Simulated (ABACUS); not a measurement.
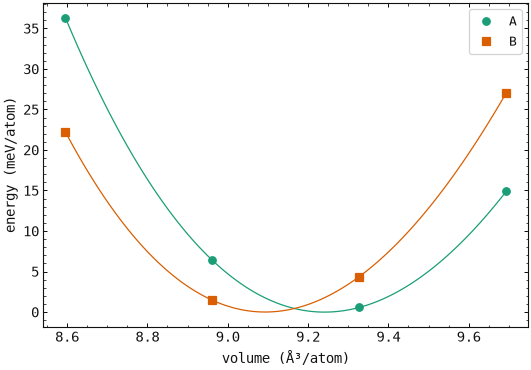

The figure compares two calculations of the energy against volume, each curve from its own zero. The first is for BN, space group R3m (No. 160).

The cell holds 2 atoms.

How it was computed, with ABACUS 3.10.1: DFT in plane waves or numerical atomic orbitals with pseudopotentials, no spin polarisation; energies at scaled volumes of the given cell, shape and fractions fixed, counted from the fit's minimum, third-order Birch-Murnaghan fit. Level: revTPSS.

k mesh 8×8×8; occupations Fermi–Dirac; smearing width 0.05 eV; potentials SG15 ONCV 1.2 PBE; wave cutoff 1320 eV; density cutoff 5279 eV; program settings basis pw.

In the second, the level changes from revTPSS to M06-L.

### Which of A and B is the second calculation, and what did the change do?

B. The equilibrium volume falls from 9.24 to 9.09 Å³/atom (−1.6 %) and the bulk modulus rises from 232 to 241 GPa (+3.9 %).

For both, limits of the calculation: shape and atomic fractions are frozen while scaling, which makes layered, chain and framework solids too stiff.

V0 and the bulk modulus come from third-order Birch–Murnaghan fits.

Wall times with 2 atoms in the input: M06-L equation of state (5 runs), 33 s to 2.2 min each on 4 MPI ranks of Intel Xeon Platinum 8375C (Ice Lake); revTPSS equation of state (5 runs), 44 s to 3.3 min each on 4 MPI ranks of AMD EPYC 7R43 (Zen 3). Each time covers all that its run computed. The hosts were shared with other jobs, which can slow a run.
